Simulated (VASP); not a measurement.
# Ga₂O₃: dielectric calculation (part 1 of 2)

System: Ga₂O₃ (C2/m, 10 atoms in the cell).
Method: Kohn-Sham DFT of a periodic cell, PBE, VASP PAW PBE potentials, recommended, no spin polarisation (VASP 6.6.1).

The structure derives from an entry of the Crystallography Open Database. It belongs to a series of runs on one base structure; here: grid = ENCUT=300 k=3x3x2 EDIFF=1e-08 PREC=Accurate LREAL=False SIGMA=0.01.

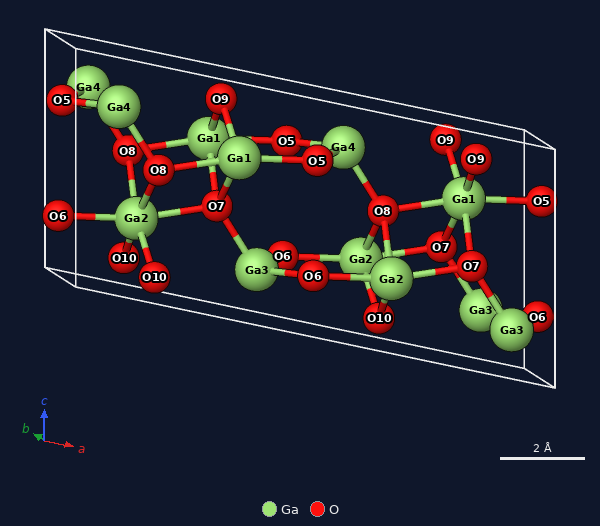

Fig. 1: The input geometry (ball-and-stick view of the cell 2 times as large as that of the calculation, set on its symmetry axes, seen slightly off an axis; atoms are numbered from 1 in the order of the input). Near neighbours in the crystal (not all of them lie inside the picture): Ga has 6 O at 1.94 to 2.07 Å; Ga has 4 O at 1.83 to 1.86 Å; O has 3 Ga at 1.83 to 1.94 Å; O has 4 Ga at 1.86 to 2.07 Å.

INCAR
```
SYSTEM = Ga2O3
ALGO = Normal ; EDIFF = 1E-8
ENCUT = 300 ; GGA = PE
ISIF = 2 ; ISMEAR = 0
LASPH = .True. ; LCHARG = .False.
LEPSILON = .True. ; LREAL = .False.
LWAVE = .False. ; NELM = 100
PREC = Accurate ; SIGMA = 0.01
```

KPOINTS
```
k-points
0
Gamma
  3 3 2
  0 0 0
```

POSCAR
```
Ga2O3
1.0
    6.1070000000     -1.5185500000      0.0000000000
    6.1070000000      1.5185500000      0.0000000000
   -1.3859888959      0.0000000000      5.6300087380
Ga O
4 6
Direct
    0.3413400000      0.3413400000      0.6859800000
    0.6586600000      0.6586600000      0.3140200000
    0.9095000000      0.9095000000      0.2054000000
    0.0905000000      0.0905000000      0.7946000000
    0.5041000000      0.5041000000      0.7434000000
    0.4959000000      0.4959000000      0.2566000000
    0.8267000000      0.8267000000      0.4368000000
    0.1733000000      0.1733000000      0.5632000000
    0.8355000000      0.8355000000      0.8902000000
    0.1645000000      0.1645000000      0.1098000000
```

Launched with:
```bash
cat potpaw_PBE.64/Ga_d/POTCAR potpaw_PBE.64/O/POTCAR > POTCAR
mpirun -np 1 vasp_std > vasp.out
```

OSZICAR
```
N       E                     dE             d eps       ncg     rms          rms(c)
DAV:   1     0.959133969432E+03    0.95913E+03   -0.29144E+04   952   0.224E+03
DAV:   2     0.113411644762E+03   -0.84572E+03   -0.80988E+03   944   0.619E+02
DAV:   3    -0.557103793176E+02   -0.16912E+03   -0.16532E+03   936   0.208E+02
DAV:   4    -0.674504287869E+02   -0.11740E+02   -0.11660E+02  1072   0.612E+01
DAV:   5    -0.677396821174E+02   -0.28925E+00   -0.28773E+00   984   0.967E+00    0.155E+01
DAV:   6    -0.603569427870E+02    0.73827E+01   -0.23321E+01  1556   0.547E+01    0.573E+00
DAV:   7    -0.603290594595E+02    0.27883E-01   -0.25230E+00   892   0.779E+00    0.377E+00
DAV:   8    -0.602720330056E+02    0.57026E-01   -0.46483E-01  1248   0.682E+00    0.999E-01
DAV:   9    -0.602473762925E+02    0.24657E-01   -0.10852E-01  1304   0.436E+00    0.202E-01
DAV:  10    -0.602485993674E+02   -0.12231E-02   -0.16095E-02  1264   0.135E+00    0.132E-01
[... 122 further cycles ...]
RMM:   5    -0.113917015469E+01   -0.15371E-01   -0.15165E-03  1674   0.186E-01    0.416E-02
RMM:   6    -0.114060092362E+01   -0.14308E-02   -0.20687E-04  1635   0.586E-02    0.195E-02
RMM:   7    -0.114173010268E+01   -0.11292E-02   -0.25710E-05  1478   0.291E-02    0.560E-03
RMM:   8    -0.114197153951E+01   -0.24144E-03   -0.85478E-06  1653   0.113E-02    0.131E-03
RMM:   9    -0.114203448297E+01   -0.62943E-04   -0.37109E-06  1611   0.404E-03    0.703E-04
RMM:  10    -0.114203853464E+01   -0.40517E-05   -0.62454E-08  1673   0.141E-03    0.263E-04
RMM:  11    -0.114203957111E+01   -0.10365E-05    0.45235E-07  1567   0.724E-04    0.116E-04
RMM:  12    -0.114204077259E+01   -0.12015E-05   -0.28917E-07  1678   0.315E-04    0.198E-05
RMM:  13    -0.114204069995E+01    0.72636E-07   -0.36574E-07  1319   0.157E-04    0.139E-05
RMM:  14    -0.114204062014E+01    0.79813E-07   -0.33643E-07   854   0.119E-04    0.482E-06
```

Parts of OUTCAR
```
SYSTEM = Ga2O3
   EDIFF = 1E-8
   ENCUT = 300
   GGA = PE
   ISIF = 2
   ISMEAR = 0
   LASPH = .True.
   LEPSILON = .True.
   LREAL = .False.
   NELM = 100
   PREC = Accurate

 Found      8 irreducible k-points:

 Following reciprocal coordinates:
            Coordinates               Weight
  0.000000  0.000000  0.000000      1.000000
  0.333333 -0.000000 -0.000000      4.000000
  0.333333  0.333333 -0.000000      2.000000
 -0.333333  0.333333  0.000000      2.000000
  0.000000  0.000000  0.500000      1.000000
  0.333333 -0.000000  0.500000      4.000000
   k-points           NKPTS =      8   k-points in BZ     NKDIM =      8   number of bands    NBANDS=     52
   number of dos      NEDOS =    301   number of ions     NIONS =     10
   total plane-waves  NPLWV =  46656
   dimension x,y,z NGX =    36 NGY =   36 NGZ =   36
   dimension x,y,z NGXF=    72 NGYF=   72 NGZF=   72
   ions per type =               4   6
   NGX,Y,Z   is equivalent  to a cutoff of   9.51,  9.51, 10.32 a.u.
   NGXF,Y,Z  is equivalent  to a cutoff of  19.02, 19.02, 20.64 a.u.
 SYSTEM =  Ga2O3
   PREC   = accura    normal or accurate (medium, high low for compatibility)
   ISTART =      0    job   : 0-new  1-cont  2-samecut
   ICHARG =      2    charge: 1-file 2-atom 10-const
   ISPIN  =      1    spin polarized calculation?
   LNONCOLLINEAR =      F non collinear calculations
   LSORBIT =      F    spin-orbit coupling
   LASPH  =      T    aspherical Exc in radial PAW
   ENCUT  =  300.0 eV  22.05 Ry    4.70 a.u.   8.89  8.89  8.19*2*pi/ulx,y,z
   NELM   =    100;   NELMIN=  2; NELMDL= -5     # of ELM steps
   EDIFF  = 0.1E-07   stopping-criterion for ELM
   LREAL  =      F    real-space projection
   EDIFFG = 0.1E-06   stopping-criterion for IOM
   NSW    =      0    number of steps for IOM
   IBRION =     -1    ionic relax: 0-MD 1-quasi-New 2-CG
   NFREE  =      0    steps in history (QN), initial steepest desc. (CG)
   ISIF   =      2    stress and relaxation
   ISYM   =      2    0-nonsym 1-usesym 2-fastsym
   POTIM  = 0.5000    time-step for ionic-motion
   TEBEG  =    0.0;   TEEND  =   0.0 temperature during run
   PSTRESS=    0.0 pullay stress
   NELECT =      88.0000    total number of electrons
   NUPDOWN=      -1.0000    fix difference up-down
   EMIN   =  10.00;   EMAX   =-10.00  energy-range for DOS
   EFERMI =   0.00;   METHOD = LEGACY
   ISMEAR =     0;   SIGMA  =   0.01  broadening in eV -4-tet -1-fermi 0-gaus
   EFERMI_NEDOS =   21; number of points for ismear=-14 and -15
   IALGO  =     38    algorithm
   IMIX   =      4    mixing-type and parameters
     AMIX     =   0.40;   BMIX     =  1.00
     AMIX_MAG =   1.60;   BMIX_MAG =  1.00
  volume/ion in A,a.u.               =      10.44        70.47
  Fermi-wavevector in a.u.,A,eV,Ry     =   1.546335  2.922150 32.533613  2.391153
  Thomas-Fermi vector in A             =   2.651586
   LORBIT       =      0    0 simple, 1 ext, 2 COOP (PROOUT), +10 PAW based schemes
   GGA     = PE    functional components
   LHFCALC =     F    Hartree Fock is set to
   AEXX    =    0.0000 exact exchange contribution
   IVDW    =     0    specifies the selected vdW correction
   LEPSILON=     T    determine dielectric tensor
   LRPA    =     F    only Hartree local field effects (RPA)
 non-spin polarized calculation
 Gauss-broadening in eV      SIGMA  =   0.01
  energy-cutoff  :      300.00
  volume of cell :      104.42
 maximum number of plane-waves:      1240
   NGX = 17   NGY = 17   NGZ = 17

--------------------------------------- Ionic step        1  -------------------------------------------

 number of electron      87.9999952 magnetization

 E-fermi :   4.0089     XC(G=0): -11.6281     alpha+bet :-12.7042

 val. band max:        3.8945587883   @ k =   0.0000   0.0000   0.0000
 cond. band min:       6.2469348691   @ k =   0.0000   0.0000   0.0000
 fundamental gap:      2.3523760808
 Fermi energy:         4.0089017582

 k-point     1 :       0.0000    0.0000    0.0000
  band No.  band energies     occupation
      1     -15.1702      2.00000
      2     -14.0242      2.00000
      3     -13.9878      2.00000
      4     -13.8612      2.00000
      5     -13.3907      2.00000
      6     -13.3799      2.00000
      7      -8.9326      2.00000
      8      -8.9072      2.00000
      9      -8.9017      2.00000
     10      -8.8496      2.00000
     11      -8.7104      2.00000
     12      -8.6997      2.00000
     13      -8.6993      2.00000
     14      -8.6834      2.00000
     15      -8.6353      2.00000
     16      -8.4983      2.00000
     17      -8.4904      2.00000
     18      -8.4825      2.00000
     19      -8.4560      2.00000
     20      -8.4505      2.00000
     21      -8.4222      2.00000
     22      -8.4026      2.00000
     23      -8.3441      2.00000
     24      -8.2845      2.00000
     25      -8.1335      2.00000
     26      -8.0970      2.00000
     27      -3.1513      2.00000
     28      -2.0654      2.00000
     29      -0.9082      2.00000
     30      -0.3289      2.00000
     31       0.3164      2.00000
     32       1.1895      2.00000
     33       1.2845      2.00000
     34       1.6245      2.00000
     35       1.8863      2.00000
     36       1.9737      2.00000
     37       2.2474      2.00000
     38       2.2579      2.00000
     39       2.9149      2.00000
     40       3.2098      2.00000
     41       3.2420      2.00000
     42       3.4384      2.00000
     43       3.6194      2.00000
     44       3.8946      2.00000
     45       6.2469      0.00000
     46       9.6209      0.00000
     47      10.6744      0.00000
     48      10.6914      0.00000
     49      11.7189      0.00000
     50      12.6894      0.00000
     51      13.3944      0.00000
     52      13.4149      0.00000

 k-point     2 :       0.3333   -0.0000   -0.0000
  band No.  band energies     occupation
      1     -14.4500      2.00000
      2     -13.8973      2.00000
      3     -13.7883      2.00000
      4     -13.6429      2.00000
      5     -13.3829      2.00000
      6     -13.3757      2.00000
      7      -8.8333      2.00000
      8      -8.7918      2.00000
      9      -8.7711      2.00000
     10      -8.7602      2.00000
     11      -8.7215      2.00000
     12      -8.6792      2.00000
     13      -8.6610      2.00000
     14      -8.6395      2.00000
     15      -8.6003      2.00000
     16      -8.5652      2.00000
     17      -8.5572      2.00000
     18      -8.4433      2.00000
     19      -8.4307      2.00000
     20      -8.4158      2.00000
     21      -8.3874      2.00000
     22      -8.3261      2.00000
     23      -8.1036      2.00000
     24      -7.9910      2.00000
     25      -7.8518      2.00000
     26      -7.7352      2.00000
     27      -2.8520      2.00000
     28      -2.4601      2.00000
     29      -2.2811      2.00000
     30      -1.2116      2.00000
     31      -0.6259      2.00000
     32       0.1915      2.00000
     33       0.3022      2.00000
     34       0.4053      2.00000
     35       1.1303      2.00000
     36       1.2500      2.00000
     37       1.4759      2.00000
     38       1.8931      2.00000
     39       2.6299      2.00000
     40       2.6742      2.00000
     41       2.8786      2.00000
     42       3.1286      2.00000
     43       3.2638      2.00000
     44       3.8065      2.00000
     45       9.6282      0.00000
     46      10.0621      0.00000
     47      10.7173      0.00000
     48      11.7041      0.00000
     49      12.8600      0.00000
     50      13.2329      0.00000
     51      13.3667      0.00000
     52      14.1634      0.00000

 k-point     3 :       0.3333    0.3333   -0.0000
  band No.  band energies     occupation
      1     -14.9746      2.00000
      2     -14.4590      2.00000
      3     -14.0049      2.00000
      4     -13.6211      2.00000
      5     -13.3992      2.00000
      6     -13.3787      2.00000
      7      -8.9399      2.00000
      8      -8.9132      2.00000
      9      -8.9015      2.00000
     10      -8.8534      2.00000
     11      -8.7220      2.00000
     12      -8.7066      2.00000
     13      -8.6972      2.00000
     14      -8.6775      2.00000
     15      -8.6540      2.00000
     16      -8.6058      2.00000
     17      -8.5056      2.00000
     18      -8.4916      2.00000
     19      -8.4879      2.00000
     20      -8.4821      2.00000
     21      -8.3959      2.00000
     22      -8.3902      2.00000
     23      -8.3407      2.00000
     24      -8.3185      2.00000
     25      -8.2377      2.00000
     26      -7.6134      2.00000
     27      -3.1341      2.00000
     28      -2.2678      2.00000
     29      -1.0188      2.00000
     30      -0.0323      2.00000
     31       0.7626      2.00000
     32       0.8571      2.00000
     33       1.0973      2.00000
     34       1.6187      2.00000
     35       1.8542      2.00000
     36       2.0536      2.00000
     37       2.3624      2.00000
     38       2.5333      2.00000
     39       2.6664      2.00000
     40       2.9765      2.00000
     41       3.2144      2.00000
     42       3.2502      2.00000
     43       3.3789      2.00000
     44       3.8042      2.00000
     45       7.6318      0.00000
     46       9.2642      0.00000
     47      10.0155      0.00000
     48      10.5653      0.00000
     49      11.8686      0.00000
     50      12.3120      0.00000
     51      13.2191      0.00000
     52      13.6675      0.00000

 k-point     4 :      -0.3333    0.3333    0.0000
  band No.  band energies     occupation
      1     -14.2229      2.00000
      2     -14.1896      2.00000
      3     -13.7566      2.00000
      4     -13.6417      2.00000
      5     -13.3739      2.00000
      6     -13.3727      2.00000
      7      -8.8146      2.00000
      8      -8.8025      2.00000
      9      -8.7866      2.00000
     10      -8.7635      2.00000
     11      -8.7210      2.00000
     12      -8.6845      2.00000
     13      -8.6593      2.00000
     14      -8.6536      2.00000
     15      -8.6261      2.00000
     16      -8.6204      2.00000
     17      -8.5440      2.00000
     18      -8.4614      2.00000
     19      -8.4317      2.00000
     20      -8.4255      2.00000
     21      -8.3794      2.00000
     22      -8.3723      2.00000
     23      -8.0504      2.00000
     24      -7.8825      2.00000
     25      -7.8169      2.00000
     26      -7.7532      2.00000
     27      -2.5286      2.00000
     28      -2.4767      2.00000
     29      -1.8451      2.00000
     30      -1.5676      2.00000
     31      -0.8457      2.00000
     32      -0.0896      2.00000
     33       0.2338      2.00000
     34       0.2877      2.00000
     35       0.6536      2.00000
     36       1.1770      2.00000
     37       1.6726      2.00000
     38       1.8485      2.00000
     39       2.6522      2.00000
     40       2.9849      2.00000
     41       3.0206      2.00000
     42       3.3104      2.00000
     43       3.5072      2.00000
     44       3.7783      2.00000
     45       9.7358      0.00000
     46       9.9187      0.00000
     47      10.1898      0.00000
     48      11.3590      0.00000
     49      12.8451      0.00000
```
